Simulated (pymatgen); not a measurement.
# X-ray powder lines of Sb₂O₃

Sb₂O₃ is cubic, space group Fd3̄m (No. 227). The X-ray powder pattern was calculated from the crystal structure from 0° to 70° for Cu Kα radiation (1.5418 Å) (kinematic theory, neutral, spherical atoms, the atoms at rest). Lines under 0.5 % of the strongest are left out.

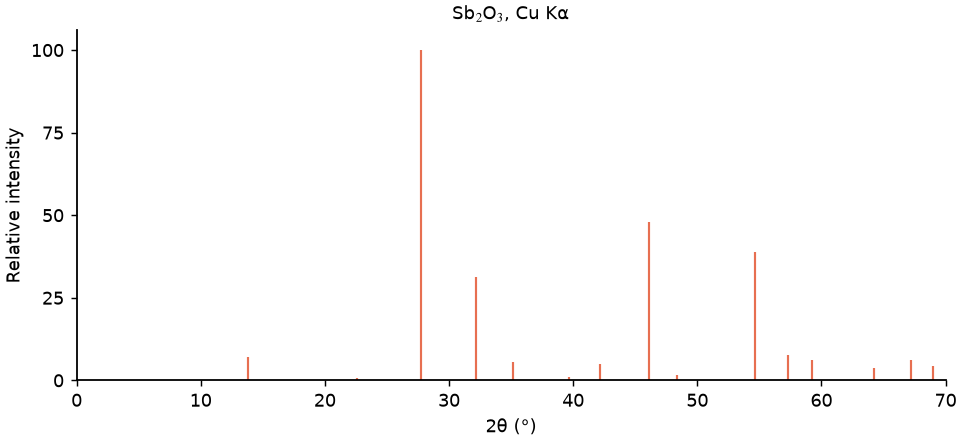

## Questions

1. What d belongs to the highest line, at 2θ = 27.74°?
2. Where would the line at 46.09° stand with Mo Kα radiation (0.71073 Å)?
3. The line at 46.09° is (440). How long is the edge of the cubic cell?
4. How many lines reach a fifth of the strongest?

## Answers

1. d = λ / (2 sin θ) = 1.5418 / (2 × sin 13.870°) = 3.216 Å; the planes are (222).
2. The spacing stays at 1.969 Å, so sin θ = 0.71073 / (2 × 1.969) = 0.1805 and 2θ = 20.8°.
3. a = d√32 = 1.969 × 5.657 = 11.14 Å.
4. Four: at 27.7°, 32.1°, 46.1° and 54.6°.

Cost of the run (pymatgen, X-ray powder pattern, Sb2O3): 1.9 s of wall time on 1 thread of Arm Neoverse V1, shared host.
